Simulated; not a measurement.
# Molecular dynamics of C2H6AlN (part 1 of 2)

System: C2H6AlN.
Method: UKS r2SCAN/def2-SVP.

The geometry comes from this level: PBE0-D4/def2-TZVP. Figures and captions count atoms from 1; the log counts them from 0 in places.

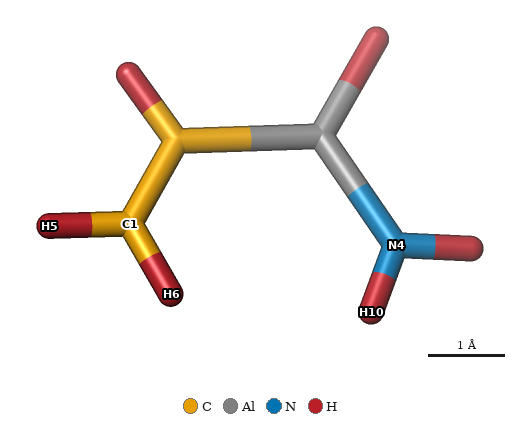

The starting structure (stick view, seen at a tilt; atoms are numbered from 1 in the order of the input). Sticks mark near contacts. Bond lengths as drawn: Al–C 1.94 Å, Al–H 1.58 Å, Al–N 1.77 Å, C–C 1.33 Å, C–H 1.09 Å and H–N 1.01 Å.

The input
```yaml
crystal:
  periodic: [false, false, false]
  atoms:
    - {symbol: C, position_ang: [-0.967263, 0.856776, -1.243631]}
    - {symbol: C, position_ang: [-0.806764, -0.425496, -0.910544]}
    - {symbol: Al, position_ang: [0.352243, -1.010919, 0.536421]}
    - {symbol: N, position_ang: [1.270497, 0.198204, 1.443688]}
    - {symbol: H, position_ang: [-1.618887, 1.179937, -2.053621]}
    - {symbol: H, position_ang: [-0.452663, 1.660385, -0.720452]}
    - {symbol: H, position_ang: [-1.371948, -1.148170, -1.501174]}
    - {symbol: H, position_ang: [0.525644, -2.528647, 0.958525]}
    - {symbol: H, position_ang: [1.887875, -0.025708, 2.207138]}
    - {symbol: H, position_ang: [1.264366, 1.192640, 1.286549]}
basis:
  gaussian: {orbitals: def2-SVP}
magnetization: {spin_polarized: true, initial_magnetization: 0}
hamiltonian: {xc: {name: r2SCAN}}
md: {timestep: 0.5 fs, n_steps: 20, ensemble: nve, temperature: 700, initial_velocities: maxwell_boltzmann, seed: 759}
```

Launched with:
```bash
dft run in.yaml --threads 2 --pin off --events-out ev --progress --plain --max-ram 4352MiB
```

Output
```
Functional definition: r2SCAN
  name "r2SCAN"
  cite "Furness, Kaplan, Ning, Perdew & Sun, J. Phys. Chem. Lett. 11, 8208 (2020) doi:10.1021/acs.jpclett.0c02405"
  cite "Furness, Kaplan, Ning, Perdew & Sun, J. Phys. Chem. Lett. 11, 9248 (2020) doi:10.1021/acs.jpclett.0c03077"
  parent r2scan
  parameter k0 = 0.174
  parameter k1 = 0.065
  parameter a1 = 4.9479
  exchange = r2scan_x(k0 = k0, k1 = k1, a1 = a1)
  correlation = r2scan_c
1029 factors; their error is unknown
mean field evaluation 1: about -10238.5818 eV, gradient 5.2e1 eV
mean field evaluation 2: about -10208.0806 eV, gradient 8.5e1 eV
mean field evaluation 4: about -10250.8922 eV, gradient 6.3e0 eV
mean field evaluation 8: about -10251.1060 eV, gradient 1.7e-1 eV
mean field evaluation 16: about -10251.0536 eV, gradient 4.2e-5 eV
mean field -10251.05358963 eV, -376.7192710052 hartree, gradient 4.2e-5 eV, S^2 0.000000; 0 other end points of the search recorded, 0 dependent functions left out
the calculation of the forces begins
reference -10251.05360300 eV, -376.7192714964 hartree; 19, 19 occupied and 71, 71 virtual orbitals, 1029 factors
md step     0: t =     0.00 fs  T =   700.0 K  F+E_penalty+E_count = -10251.05358963 eV  E_kin = 0.723856 eV  conserved = -10250.32973364 eV  (31 SCF iters)
these checks for a lower state are left out or cut short: starts, cluster_reference, orbital_swaps, neighbouring_geometries, increment
1029 factors; their error is unknown
mean field -10251.05426680 eV, -376.7192958906 hartree, gradient 2.0e-5 eV, S^2 0.000000; 0 other end points of the search recorded, 0 dependent functions left out
[... from here on the field's lines of each further geometry are left out, up to the last ...]
md step     1: t =     0.50 fs  T =   700.5 K  F+E_penalty+E_count = -10251.05426680 eV  E_kin = 0.724361 eV  conserved = -10250.32990556 eV  (36 SCF iters)
md step     2: t =     1.00 fs  T =   686.7 K  F+E_penalty+E_count = -10251.03993851 eV  E_kin = 0.710062 eV  conserved = -10250.32987630 eV  (37 SCF iters)
md step     3: t =     1.50 fs  T =   659.1 K  F+E_penalty+E_count = -10251.01124935 eV  E_kin = 0.681583 eV  conserved = -10250.32966656 eV  (36 SCF iters)
md step     4: t =     2.00 fs  T =   621.2 K  F+E_penalty+E_count = -10250.97168502 eV  E_kin = 0.642335 eV  conserved = -10250.32935020 eV  (35 SCF iters)
md step     5: t =     2.50 fs  T =   577.7 K  F+E_penalty+E_count = -10250.92641361 eV  E_kin = 0.597393 eV  conserved = -10250.32902091 eV  (36 SCF iters)
md step     6: t =     3.00 fs  T =   533.8 K  F+E_penalty+E_count = -10250.88078697 eV  E_kin = 0.552021 eV  conserved = -10250.32876593 eV  (36 SCF iters)
md step     7: t =     3.50 fs  T =   493.5 K  F+E_penalty+E_count = -10250.83894587 eV  E_kin = 0.510300 eV  conserved = -10250.32864576 eV  (35 SCF iters)
md step     8: t =     4.00 fs  T =   458.6 K  F+E_penalty+E_count = -10250.80286205 eV  E_kin = 0.474182 eV  conserved = -10250.32867980 eV  (36 SCF iters)
md step     9: t =     4.50 fs  T =   428.6 K  F+E_penalty+E_count = -10250.77204851 eV  E_kin = 0.443211 eV  conserved = -10250.32883765 eV  (35 SCF iters)
md step    10: t =     5.00 fs  T =   401.3 K  F+E_penalty+E_count = -10250.74406740 eV  E_kin = 0.415027 eV  conserved = -10250.32904028 eV  (36 SCF iters)
md step    11: t =     5.50 fs  T =   373.9 K  F+E_penalty+E_count = -10250.71579744 eV  E_kin = 0.386618 eV  conserved = -10250.32917971 eV  (35 SCF iters)
md step    12: t =     6.00 fs  T =   344.2 K  F+E_penalty+E_count = -10250.68512756 eV  E_kin = 0.355966 eV  conserved = -10250.32916134 eV  (35 SCF iters)
md step    13: t =     6.50 fs  T =   312.8 K  F+E_penalty+E_count = -10250.65238459 eV  E_kin = 0.323421 eV  conserved = -10250.32896319 eV  (35 SCF iters)
md step    14: t =     7.00 fs  T =   282.3 K  F+E_penalty+E_count = -10250.62062217 eV  E_kin = 0.291954 eV  conserved = -10250.32866838 eV  (37 SCF iters)
md step    15: t =     7.50 fs  T =   257.1 K  F+E_penalty+E_count = -10250.59433288 eV  E_kin = 0.265905 eV  conserved = -10250.32842771 eV  (37 SCF iters)
md step    16: t =     8.00 fs  T =   240.6 K  F+E_penalty+E_count = -10250.57717909 eV  E_kin = 0.248818 eV  conserved = -10250.32836108 eV  (37 SCF iters)
md step    17: t =     8.50 fs  T =   233.8 K  F+E_penalty+E_count = -10250.57019487 eV  E_kin = 0.241717 eV  conserved = -10250.32847745 eV  (42 SCF iters)
md step    18: t =     9.00 fs  T =   234.9 K  F+E_penalty+E_count = -10250.57162321 eV  E_kin = 0.242938 eV  conserved = -10250.32868554 eV  (37 SCF iters)
md step    19: t =     9.50 fs  T =   241.2 K  F+E_penalty+E_count = -10250.57825878 eV  E_kin = 0.249386 eV  conserved = -10250.32887240 eV  (37 SCF iters)
the calculation of the forces begins
reference -10250.58717384 eV, -376.7021305411 hartree; 19, 19 occupied and 71, 71 virtual orbitals, 1029 factors
1029 factors; their error is unknown
mean field evaluation 192: about -10250.5871 eV, gradient 1.6e-1 eV
mean field -10250.58716052 eV, -376.7021300518 hartree, gradient 1.3e-5 eV, S^2 0.000000; 2 other end points of the search recorded, 0 dependent functions left out
the calculation of the forces begins
reference -10250.58717384 eV, -376.7021305411 hartree; 19, 19 occupied and 71, 71 virtual orbitals, 1029 factors
md step    20: t =    10.00 fs  T =   249.7 K  F+E_penalty+E_count = -10250.58716052 eV  E_kin = 0.258188 eV  conserved = -10250.32897261 eV  (42 SCF iters)
```

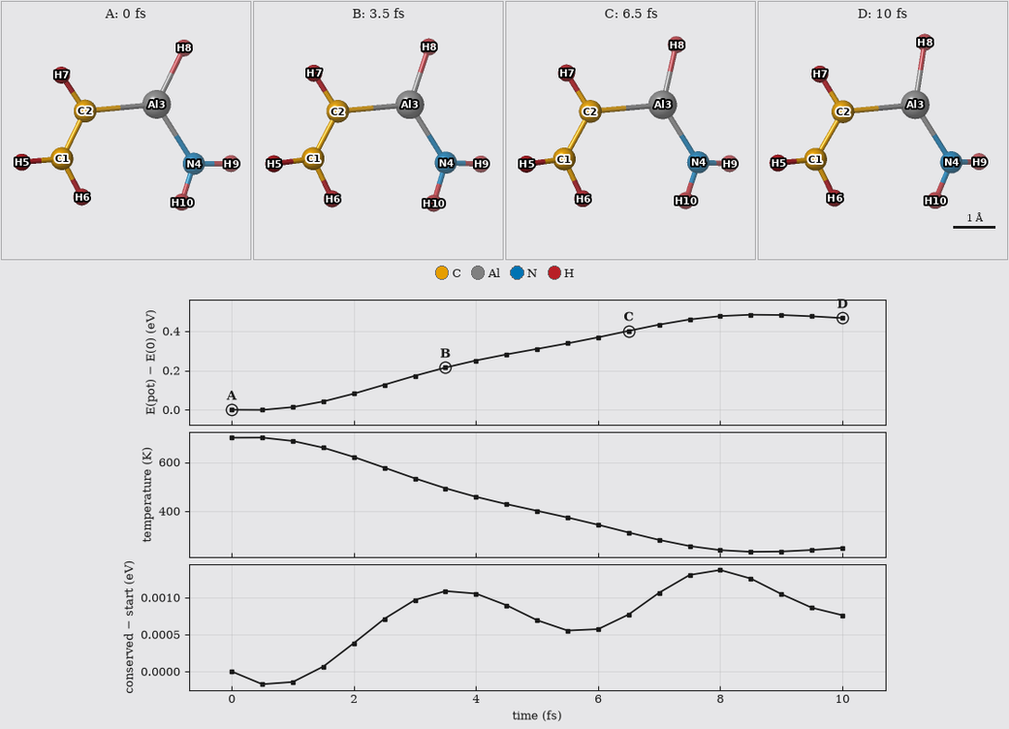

Frames of the molecular dynamics (ball-and-stick, seen at a tilt) above the curves, on which the letters mark them. The trajectory kept here has 21 frames over 10 fs. The temperature starts at 700 K, ranges from 234 to 700 K and averages 288 K over the second half. The potential energy ends 0.466 eV above its first value. The conserved quantity stays within 0.0015 eV. After an unweighted best fit of the last frame on the first, the root-mean-square displacement is 0.15 Å, and H8 has moved furthest (0.25 Å).

```
Total energy: -10250.58717384 eV, -376.7021305411 hartree
Atom 0 at    -1.040330     0.888296    -1.269975 Å, force     1.040448    -1.695153     0.163557 eV/Å
Atom 1 at    -0.764277    -0.415342    -0.930865 Å, force    -0.294610     1.569211     0.782746 eV/Å
Atom 2 at     0.388956    -1.011384     0.570928 Å, force    -2.236151    -1.565904    -1.765268 eV/Å
Atom 3 at     1.298787     0.167003     1.400557 Å, force     0.794670     1.530680     1.592028 eV/Å
Atom 4 at    -1.586887     1.204547    -2.152459 Å, force    -0.804674    -0.068121    -0.165530 eV/Å
Atom 5 at    -0.545299     1.710751    -0.762219 Å, force     0.389697     0.332137     0.178926 eV/Å
Atom 6 at    -1.411070    -1.190658    -1.339317 Å, force    -0.005590    -0.267011    -0.832567 eV/Å
Atom 7 at     0.097365    -2.582926     0.906876 Å, force     0.540714     0.486913     0.169929 eV/Å
Atom 8 at     1.567593    -0.031368     2.355508 Å, force     0.460202    -0.150423     0.288804 eV/Å
Atom 9 at     1.101245     1.169532     1.400297 Å, force     0.115295    -0.172328    -0.412625 eV/Å
Dipole moment:     0.119223     0.266348     0.249456 e Å
```

Trajectory as extended XYZ (Å, eV, eV/Å), 21 frames, from step=0 to step=20
```
10
Properties=species:S:1:pos:R:3:forces:R:3 step=0 time_fs=0.0 energy=-10251.05359 temperature=700.0
C    -0.9673    0.8568   -1.2436   -0.0630   0.3003  -0.1073
C    -0.8068   -0.4255   -0.9105    0.2286  -0.4452   0.3210
Al    0.3522   -1.0109    0.5364   -0.0443  -0.1601  -0.0314
N     1.2705    0.1982    1.4437   -0.1764  -0.2212  -0.1746
H    -1.6189    1.1799   -2.0536   -0.2257   0.1323  -0.2840
H    -0.4527    1.6604   -0.7205    0.1782   0.2993   0.1788
H    -1.3719   -1.1482   -1.5012   -0.1991  -0.2337  -0.2100
H     0.5256   -2.5286    0.9585    0.0108  -0.0387   0.0186
H     1.8879   -0.0257    2.2071    0.2562  -0.0340   0.3082
H     1.2644    1.1926    1.2865    0.0347   0.4009  -0.0193
10
Properties=species:S:1:pos:R:3:forces:R:3 step=1 time_fs=0.5 energy=-10251.05427 temperature=700.5
C    -0.9714    0.8573   -1.2440   -0.0104   0.4953  -0.1854
C    -0.8041   -0.4244   -0.9127    0.1804  -0.4733   0.4167
Al    0.3551   -1.0105    0.5391   -0.2411  -0.1410  -0.2288
N     1.2703    0.1943    1.4392    0.0632   0.3567   0.0587
H    -1.6119    1.1868   -2.0655   -0.2070   0.0536  -0.1612
H    -0.4589    1.6694   -0.7209    0.1273   0.1370   0.1028
H    -1.3804   -1.1554   -1.4851   -0.1356  -0.1744  -0.2492
H     0.4992   -2.5246    0.9512    0.0536  -0.1500   0.0686
H     1.8728   -0.0225    2.2213    0.1584  -0.0328   0.1799
H     1.2579    1.2015    1.2986    0.0112  -0.0710  -0.0021
10
Properties=species:S:1:pos:R:3:forces:R:3 step=2 time_fs=1.0 energy=-10251.03994 temperature=686.7
C    -0.9756    0.8578   -1.2445    0.0365   0.6919  -0.2729
C    -0.8014   -0.4235   -0.9148    0.1087  -0.5134   0.4864
Al    0.3579   -1.0101    0.5417   -0.4358  -0.1358  -0.4243
N     1.2702    0.1905    1.4347    0.3212   0.9101   0.3593
H    -1.6053    1.1938   -2.0778   -0.1765  -0.0311  -0.0197
H    -0.4648    1.6788   -0.7212    0.0717  -0.0327   0.0218
H    -1.3892   -1.1630   -1.4697   -0.0514  -0.0903  -0.2686
H     0.4730   -2.5210    0.9440    0.0918  -0.2545   0.1158
H     1.8581   -0.0193    2.2359    0.0395  -0.0262   0.0077
H     1.2515    1.2102    1.3106   -0.0057  -0.5180  -0.0054
10
Properties=species:S:1:pos:R:3:forces:R:3 step=3 time_fs=1.5 energy=-10251.01125 temperature=659.1
C    -0.9798    0.8586   -1.2450    0.0792   0.8709  -0.3652
C    -0.7987   -0.4226   -0.9168    0.0180  -0.5572   0.5348
Al    0.3607   -1.0097    0.5443   -0.6264  -0.1480  -0.6146
N     1.2701    0.1868    1.4302    0.5782   1.3983   0.7060
H    -1.5992    1.2008   -2.0902   -0.1425  -0.1171   0.1294
H    -0.4705    1.6881   -0.7214    0.0188  -0.1967  -0.0563
H    -1.3981   -1.1708   -1.4549    0.0483   0.0121  -0.2743
H     0.4469   -2.5180    0.9371    0.1253  -0.3468   0.1586
H     1.8435   -0.0163    2.2505   -0.0816  -0.0209  -0.1870
H     1.2450    1.2176    1.3226   -0.0173  -0.8948  -0.0314
10
Properties=species:S:1:pos:R:3:forces:R:3 step=4 time_fs=2.0 energy=-10250.97169 temperature=621.2
C    -0.9840    0.8594   -1.2456    0.1199   1.0152  -0.4564
C    -0.7960   -0.4219   -0.9187   -0.0852  -0.5949   0.5675
Al    0.3634   -1.0093    0.5469   -0.8108  -0.1802  -0.7961
N     1.2701    0.1833    1.4259    0.8169   1.7956   1.0715
H    -1.5934    1.2074   -2.1022   -0.1127  -0.1996   0.2745
H    -0.4762    1.6969   -0.7217   -0.0254  -0.3437  -0.1250
H    -1.4068   -1.1786   -1.4407    0.1566   0.1241  -0.2726
H     0.4212   -2.5158    0.9305    0.1544  -0.4218   0.1960
H     1.8287   -0.0132    2.2647   -0.1884  -0.0221  -0.3812
H     1.2385    1.2229    1.3345   -0.0253  -1.1726  -0.0781
10
Properties=species:S:1:pos:R:3:forces:R:3 step=5 time_fs=2.5 energy=-10250.92641 temperature=577.7
C    -0.9881    0.8605   -1.2462    0.1608   1.1109  -0.5404
C    -0.7933   -0.4213   -0.9205   -0.1940  -0.6166   0.5899
Al    0.3661   -1.0090    0.5493   -0.9870  -0.2336  -0.9658
N     1.2702    0.1802    1.4218    1.0240   2.0872   1.4276
H    -1.5879    1.2136   -2.1136   -0.0929  -0.2744   0.4054
H    -0.4819    1.7049   -0.7223   -0.0567  -0.4650  -0.1794
H    -1.4152   -1.1861   -1.4272    0.2660   0.2363  -0.2696
H     0.3958   -2.5146    0.9245    0.1797  -0.4752   0.2268
H     1.8134   -0.0102    2.2779   -0.2682  -0.0336  -0.5535
H     1.2320    1.2254    1.3462   -0.0315  -1.3359  -0.1410
10
Properties=species:S:1:pos:R:3:forces:R:3 step=6 time_fs=3.0 energy=-10250.88079 temperature=533.8
C    -0.9922    0.8619   -1.2470    0.2035   1.1483  -0.6116
C    -0.7907   -0.4208   -0.9222   -0.3014  -0.6135   0.6068
Al    0.3687   -1.0086    0.5517   -1.1534  -0.3084  -1.1212
N     1.2705    0.1774    1.4179    1.1911   2.2645   1.7499
H    -1.5827    1.2191   -2.1240   -0.0873  -0.3381   0.5140
H    -0.4878    1.7118   -0.7234   -0.0722  -0.5545  -0.2163
H    -1.4230   -1.1930   -1.4143    0.3690   0.3400  -0.2705
H     0.3708   -2.5145    0.9189    0.2022  -0.5040   0.2508
H     1.7975   -0.0073    2.2899   -0.3134  -0.0571  -0.6868
H     1.2253    1.2247    1.3576   -0.0381  -1.3772  -0.2150
```

Run time: the run behind this (10 atoms in its input) needed 1.7 min of wall time on 2 threads of Arm Neoverse V1. The host was shared with other jobs. The program was a development build.
